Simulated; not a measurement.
**Run report: Al2SiH4F (charge +1), single-point calculation**

System: Al2SiH4F, charge +1.
Method: RKS PBE0-D4/def2-TZVPP.

The geometry comes from this level: PBE0-D4/def2-TZVP.

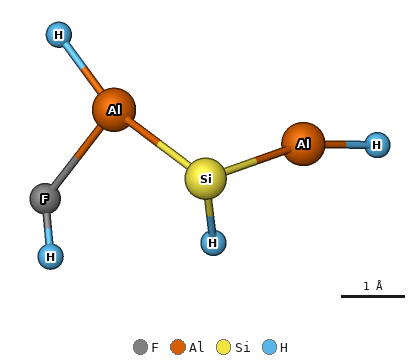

**Figure 1.** The structure as given in the input (ball-and-stick view, seen on its broad side). Sticks mark near contacts. Bond lengths as drawn: Al–F 2.02 Å, Al–H 1.57 Å, Al–Si 2.30 to 2.37 Å, F–H 0.94 Å and H–Si 1.59 Å.

## Input
```yaml
crystal:
  periodic: [false, false, false]
  atoms:
    - {symbol: F, position_ang: [-0.850507, 2.718276, 0.061980]}
    - {symbol: Al, position_ang: [-0.397188, 1.300169, -1.298048]}
    - {symbol: Si, position_ang: [1.650294, 0.294435, -0.637121]}
    - {symbol: Al, position_ang: [0.238466, -1.425442, -0.049118]}
    - {symbol: H, position_ang: [-1.470460, 1.768536, -2.337957]}
    - {symbol: H, position_ang: [0.989903, 0.419794, 0.799218]}
    - {symbol: H, position_ang: [-0.501214, -2.595122, 0.700757]}
    - {symbol: H, position_ang: [-0.345239, 2.910854, 0.826526]}
basis:
  gaussian: {orbitals: def2-TZVPP}
total_charge: 1
hamiltonian: {xc: pbe0, dispersion: d4}
output: {orbitals: {seedname: orbitals}}
```

Launched with:
```bash
dft run in.yaml --threads 2 --pin off --events-out ev --progress --plain --max-ram 4352MiB
```

## What the program printed
```
Functional definition: PBE0
  name "PBE0"
  cite "Adamo & Barone, J. Chem. Phys. 110, 6158 (1999) doi:10.1063/1.478522"
  cite "Perdew, Burke & Ernzerhof, Phys. Rev. Lett. 77, 3865 (1996) doi:10.1103/PhysRevLett.77.3865"
  parent pbe
  parameter a = 0.25
  parameter kappa = 0.804
  parameter beta = 0.06672455060314922
  exchange = (1 - a)*pbe_x(kappa = kappa, mu = beta*pi^2/3) + a*exact_x
  correlation = pbe_c(beta = beta)
1283 factors; their error is unknown
mean field evaluation 1: about -23828.4226 eV, gradient 6.5e1 eV
mean field evaluation 2: about -23821.5433 eV, gradient 9.5e1 eV
mean field evaluation 4: about -23835.3540 eV, gradient 3.0e0 eV
mean field evaluation 8: about -23835.4215 eV, gradient 2.0e-1 eV
mean field evaluation 16: about -23835.4216 eV, gradient 2.5e-5 eV
mean field -23835.42156676 eV, -875.9355863496 hartree, gradient 2.5e-5 eV, S^2 0.000000; 0 other end points of the search recorded, 0 dependent functions left out
reference -23835.42160292 eV, -875.9355876781 hartree; 26, 26 occupied and 187, 187 virtual orbitals, 1283 factors
Total energy: -23835.56194121 eV, -875.9407450154 hartree
```

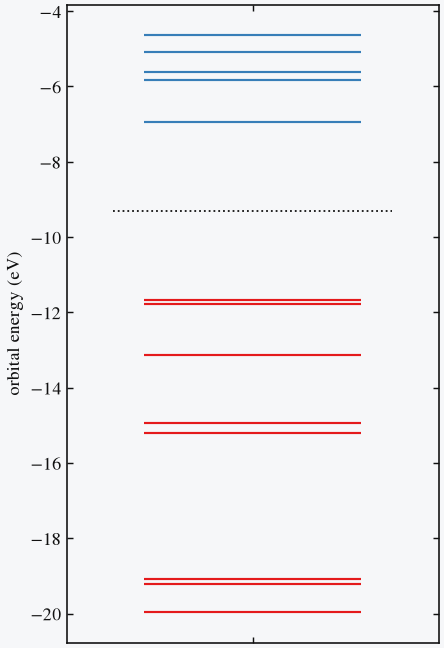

**Figure 2.** Orbital energies near the frontier; the dotted line parts filled from empty levels, and levels within 0.02 eV of each other stand side by side. Highest filled −11.67 eV, lowest empty −6.95 eV, 4.72 eV apart.

## Results in brief

```csv
quantity,value
outcome,converged
total energy,−23835.5619 eV
mean-field energy,−23835.4216 eV
dispersion energy,−0.1403 eV
SCF solution under orbital rotations,stable
HOMO,−11.67 eV
LUMO,−6.95 eV
hardware,"2 threads of Intel Xeon, 15 GiB of memory available, shared host"
wall time,2.3 s (CPU time 4.3 s)
peak memory,0.49 GiB
```
